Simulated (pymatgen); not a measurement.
# The Debye–Waller factor in a powder pattern: Bi₉P₂ClO₁₈

Bi₉P₂ClO₁₈, monoclinic, space group P2₁/c (No. 14); a = 17.951 Å, b = 5.397 Å, c = 22.926 Å and β = 125.7°. The lines were computed for Cu Kα radiation (1.5418 Å) by kinematic theory, once with the atoms at rest and then with B factors that average 0.81 Å², 1.62 Å² and 3.25 Å². Each pattern is scaled to its strongest line; the right panel compares each line with its height for atoms at rest, relative to the line at the lowest angle.

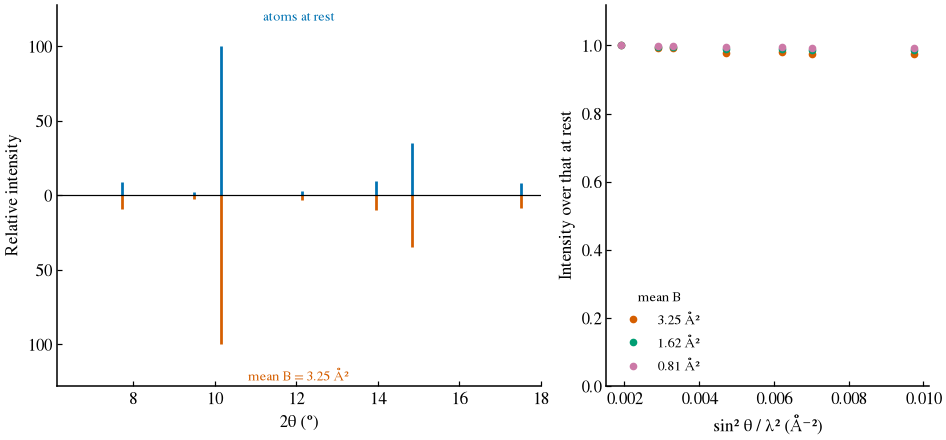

Thermal motion leaves every line where it is and weakens it by exp(−2B sin² θ/λ²), the more the higher the angle. (110) at 17.52°, the line at the highest angle that all runs share, keeps 97 % of its intensity when B averages 3.25 Å², measured against (102̄) at 7.73°. The formula with that mean B gives 95 %.

What the underlying runs cost (pymatgen, X-ray powder pattern, Bi9P2ClO18): 4 runs, 2.4 to 2.5 s each, on 1 thread of Arm Neoverse N1, shared host.
